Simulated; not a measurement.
# KMgH₃: crystal structure

KMgH₃ in the cubic space group Pm3̄m, with a = 3.914 Å. This is the relaxed structure, by LDA.

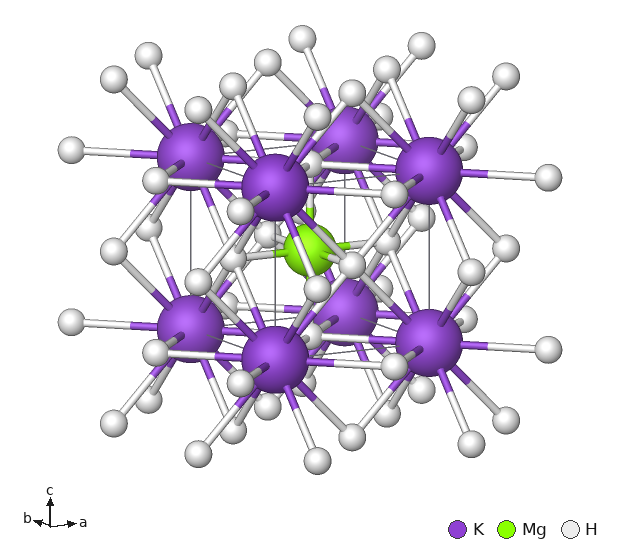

Thin lines mark the conventional cell. Atoms beyond the cell are drawn where they complete the neighbours of those inside.

## Exercises

1. By how many H atoms is K surrounded, and in which shape?
2. How many H atoms surround each Mg, and how are they arranged?

## Answers

1. Twelve H, at the corners of a regular cuboctahedron, 2.77 Å away.
2. Six H, at the corners of a regular octahedron, 1.96 Å away.

The run (cell relaxation, LDA, KMgH3, 5 atoms, k-mesh 8×8×8, cutoff 1142.9 eV) took 18 s on 4 threads of Arm Neoverse N1, shared host.
